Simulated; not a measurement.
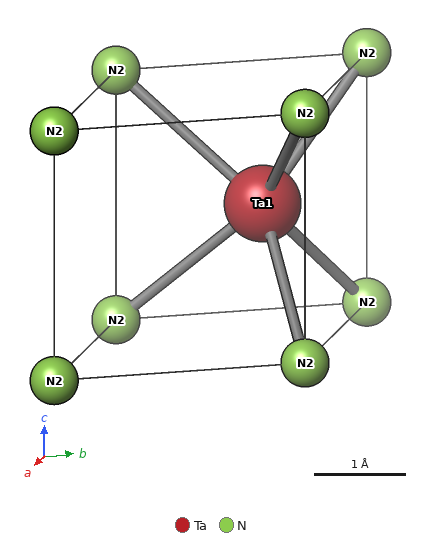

*The input geometry (ball-and-stick view of the cell of the calculation, seen slightly off an axis; atoms are numbered from 1 in the order of the input).*

Near neighbours in the crystal (not all of them lie inside the picture): Ta has 6 N at 2.19 Å and 8 Ta at 2.84 to 2.89 Å; N has 6 Ta at 2.19 Å.

**Phonon calculation, with input and output: TaN**

- system: TaN (P-6m2, 2 atoms in the cell)
- method: DFT PBEsol, scalar-relativistic, plane waves, PAW, no spin polarisation

The structure derives from an entry of the Crystallography Open Database. It belongs to a series of runs on one base structure; here: zone-centre phonons at 12 GPa. Figures and captions count atoms from 1; the log counts them from 0 in places.

**Output**
```
zone centre: on kpoints.mp_grid the ground state, and the responses unless they are solved on pairs of k-points, stand on 728 of the mesh's 4536 k-points, reduced under 4 symmetry operations, with k and −k counted as one. Each operation leaves every solved displacement unchanged or reverses it
Engine: dft, aarch64-unknown-linux-gnu
Pseudopotentials: kind: paw
Pseudopotential: Ta, paw, valence charge 13, recommended cutoff 420 eV (normal), Ta.paw
Pseudopotential: N, paw, valence charge 5, recommended cutoff 420 eV (normal), N.paw
Functional definition: PBEsol
  exchange = pbesol_x
  correlation = pbesol_c
Crystal: 2 atoms, lattice volume = 20.606 Å³
Basis set: ecut = 420 eV, 405 PW (Γ), exchange–correlation on 40×40×40 points (8 copies of the dense FFT grid, shifted against one another)
Bands: 13, of which v1, the nominal top of the filled ones, is band 9 counted from 1 (8 counted from 0)
Symmetry: 12 space group operations
k-points: 728 of 4536 (irreducible under 4 space group operations, time reversal used)
Non-local potential: Ta, projectors of the file, l = 0: 3, l = 1: 2, l = 2: 2, l = 3: 1
Non-local potential: N, projectors of the file, l = 0: 2, l = 1: 2, l = 2: 1
PAW form: soft (Blöchl's): semilocal exchange-correlation on the pseudo side does not see the compensation charge
PAW frozen core: Ta, regenerated for the run's functional, and the local potential with it (the file was generated under x = pbe(κ = 0.804, μ = 0.2195149727645171), c = pbe(β = 0.06672455060314922))
PAW frozen core: N, regenerated for the run's functional, and the local potential with it (the file was generated under x = pbe(κ = 0.804, μ = 0.2195149727645171), c = pbe(β = 0.06672455060314922))
PAW one-centre angular grid: Ta, 590 points (default); XC on 64 Gauss nodes
PAW one-centre angular grid: N, 110 points (default); XC on 64 Gauss nodes
Initial density: superposition of atomic densities (neutral atoms: chi_scale 0, normalization atom), corrected by the library's trained network
Initial wavefunctions: pseudopotential atomic-orbital guess
Functional: x = pbesol(κ = 0.804, μ = 0.12345679012345678), c = pbesol(β = 0.046)
SCF iter   1: F=—  HF=-10187.638388 eV  |F-HF|=—  |Δ(HF+E_count)|=         —  Δρ=1.85e-2  dr2=6.85e-2  ethr=1.77e-3  ⟨swp⟩=5.3  Hψ=46727  notcnv=0
preconditioner: auto → none  [metal: Δε(μ)=0.084 eV  Ē_g=11.384 eV  σ=0.150 eV  W_gap=0.14  n_scr=8 (ndim 8)  ℏωp=25.9 eV  f_vac=0.000  D(μ)=0.11/eV (n_scr^D=0)  sad-step TF]
SCF iter   2: F=—  HF=-10187.630632 eV  |F-HF|=—  |Δ(HF+E_count)|=   7.76e-3  Δρ=1.13e-2  dr2=2.97e-2  ethr=3.81e-4  ⟨swp⟩=1.0  Hψ=15288  notcnv=0
SCF iter   3: F=—  HF=-10187.623859 eV  |F-HF|=—  |Δ(HF+E_count)|=   6.77e-3  Δρ=1.21e-3  dr2=1.69e-4  ethr=1.65e-4  ⟨swp⟩=2.2  Hψ=12121  notcnv=0
SCF iter   4: F=—  HF=-10187.623782 eV  |F-HF|=—  |Δ(HF+E_count)|=   7.63e-5  Δρ=2.45e-4  dr2=8.13e-6  ethr=9.37e-7  ⟨swp⟩=2.1  Hψ=15453  notcnv=0
SCF iter   5: F=—  HF=-10187.623779 eV  |F-HF|=—  |Δ(HF+E_count)|=   3.55e-6  Δρ=1.91e-5  dr2=3.55e-8  ethr=4.52e-8  ⟨swp⟩=2.7  Hψ=14738  notcnv=0
SCF iter   6: F=—  HF=-10187.623779 eV  |F-HF|=—  |Δ(HF+E_count)|=   2.43e-7  Δρ=3.33e-6  dr2=6.62e-10  ethr=1.97e-10  ⟨swp⟩=2.1  Hψ=15726  notcnv=0
SCF iter   7: F=—  HF=-10187.623779 eV  |F-HF|=—  |Δ(HF+E_count)|=  2.40e-10  Δρ=5.07e-7  dr2=2.70e-11  ethr=3.68e-12  ⟨swp⟩=2.9  Hψ=16321  notcnv=0
SCF iter   8: F=-10187.623779 eV  HF=-10187.623779 eV  |F-HF|=1.09e-11  |Δ(HF+E_count)|=  7.28e-12  Δρ=4.52e-8  dr2=2.72e-13  ethr=1.00e-12  ⟨swp⟩=6.0  Hψ=38834  notcnv=0
the search or the solves at the SCF's close seem to have found levels that the self-consistency loop had missed (the run counts 2). By its estimate they hold under 1e-12 electrons; where the run keeps them, the occupations were computed again with them
SCF 1 converged in 8 iterations: F = -10187.623779 eV  dr2 = 2.72e-13
  greatest PAW one-centre occupation: 1.000 electrons in one spin orbital (limit 2), on the Ta atom at site 0 (counted from 0), in its partial waves of l = 0
DFPT response loops at Γ: preconditioner auto → Kerker (q_TF=auto, 2.668 Å⁻¹) (partly filled bands, converged f_vac=0.000); β = 1.00, the filter's whole step (`scf.mixing.beta` (0.50) is not read by the response loops under this deck's `scf.mixing.preconditioner`; to damp them name `kerker` or `kerker_dos`, under which they read `scf.mixing.beta`, and type it under 1.00, their step now; both keys bind the ground state too); Broyden in place of MSR1
SCF converged after 8 iterations
Free energy (F): -10187.623779 eV
Harris-Foulkes:  -10187.623779 eV  (|F-HF|=1.09e-11)
Internal energy: -10187.614039 eV  (E = F + TS)
E sigma→0 (E₀):  -10187.618909 eV
Entropy (-TS):   -0.009740 eV (-4.870 meV/atom)
Fermi energy:    21.131258 eV
--- Per-component energies (eV) ---
  E_band       = -37.050519
  E_kinetic    = 502.542731
  E_local      = -574.634677  (includes V_loc(G=0)·N_el)
  E_nonlocal   = 63.232551
  E_hartree    = 195.273857
  E_xc         = -279.003385
  E_vxc        = -283.094850  (∫ρ·V_xc dr)
  E_paw        = -8395.920577  (= ΣΔE_a)
  E_vpaw       = -135.644199  (= ΣTr[D̂ρ^β])
  E_aug_tail   = 0.000211  (compensation charges beyond the density's cutoff)
  E_ewald      = -1699.346495
  E_core_change = 0.241745  (= ΣΔE_core)
  E_smearing   = -0.009740  (= −TS)
  E_closure    = 0.000000  (closes the sum)
  Σ components = -10187.623779   (vs F -10187.623779, Δ=0.00e0)
--- Band table (eV; the first three rows and the last of 728) ---
  k-point 0: bands = ["-47.1637", "-13.5161", "-13.2190", "-13.2190", "3.0436", "16.3424", "16.3424", "16.6579", "18.1107", "23.6496", "24.8794", "24.8794", "25.3431"]
  k-point 1: bands = ["-47.1606", "-13.5747", "-13.2143", "-13.2143", "3.1606", "16.2796", "16.3870", "16.3870", "18.4296", "23.8303", "24.1152", "24.1152", "25.9068"]
  k-point 2: bands = ["-47.1521", "-13.7359", "-13.2012", "-13.2012", "3.4948", "15.4502", "16.5133", "16.5133", "19.1552", "23.1450", "23.1450", "24.3107", "26.2676"]
  k-point 727: bands = ["-47.0095", "-14.2768", "-14.0462", "-13.5927", "5.1953", "13.1616", "14.0505", "16.8688", "20.0488", "25.4988", "26.4306", "27.5465", "28.6289"]
--- Phonons (Γ-DFPT): 4 representative perturbations + reference, on 728 of 4536 k-points (Σ response iterations 12) ---
  k mesh reduced under 4 symmetry operations, with k and −k counted as one. Each operation leaves every solved displacement unchanged or reverses it
  ASR residual: 9.345e-5 → 0.000e0 eV/Å²; symmetrization residual: 5.592e-7 eV/Å²
  ASR residual per site (eV/Å²): 9.34e-5 3.94e-5
  Γ frequencies (cm⁻¹): 0.00 0.00 0.00 558.87 558.87 594.37
  non-analytic LO–TO correction: not included (Born effective charges unavailable; polar crystals: no LO–TO splitting at Γ)
```

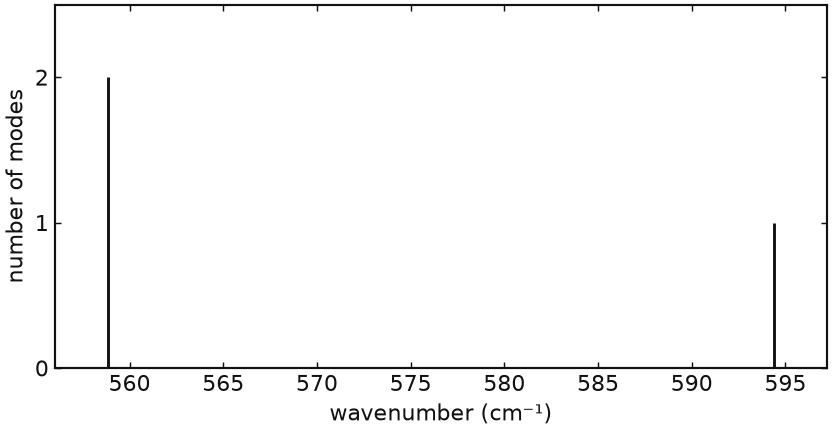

*Optical phonons at the zone centre (no LO–TO term); neighbouring modes closer than 3 cm⁻¹ are counted in one stick.*

3 modes from 559 to 594 cm⁻¹, none imaginary.

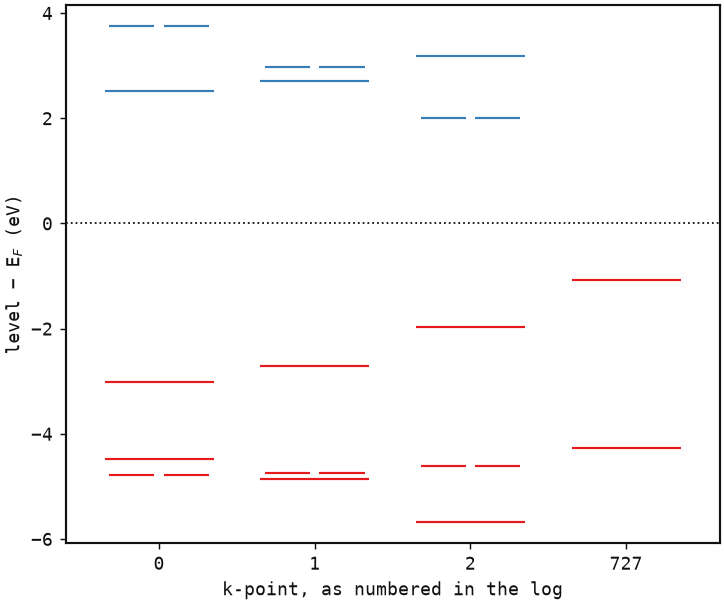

*Kohn–Sham levels near the Fermi level (dotted) at the few k-points that the log prints; levels within 0.02 eV of each other stand side by side.*

The system is metallic on the full mesh.

The run was set up as follows.

**The input**
```yaml
crystal:
  lattice:
    - [2.892251869, 0.0, 0.0]
    - [-1.4461259345, 2.5047635927, 0.0]
    - [0.0, 0.0, 2.8443969632]
  atoms:
    - { symbol: Ta, position: [0.3333333333, 0.6666666667, 0.5] }
    - { symbol: "N", position: [0.0, 0.0, 0.0] }
basis:
  ecutwfc: 420
kpoints:
  mp_grid: { grid: [18, 18, 14] }
hamiltonian:
  xc: pbesol
scf:
  occupations: { method: fermi_dirac, width: 0.15 }
output:
  eigenvalues: true
phonons:
  method: dfpt
  eigenvectors: true
```

Launch command:
```bash
dft run input.yaml --threads 1 --pin off --max-ram 3072MiB --backend cpu --events-out ev --progress --plain --runs-dir out
```

**Key numbers**

```tsv
quantity	value
outcome	converged
space group (tolerance 0.01 Å)	P-6m2 (187)
electrons treated	18
free energy	−10187.6238 eV
Fermi energy	21.131 eV
gap on the k-point mesh	none (metallic)
hardware	1 thread of Arm Neoverse V1, 24 GiB of memory available, shared host
wall time	80 s
peak memory	0.83 GiB
```

Results for this metal are sensitive to the k-point mesh. Spin–orbit coupling is left out, which matters for Ta.
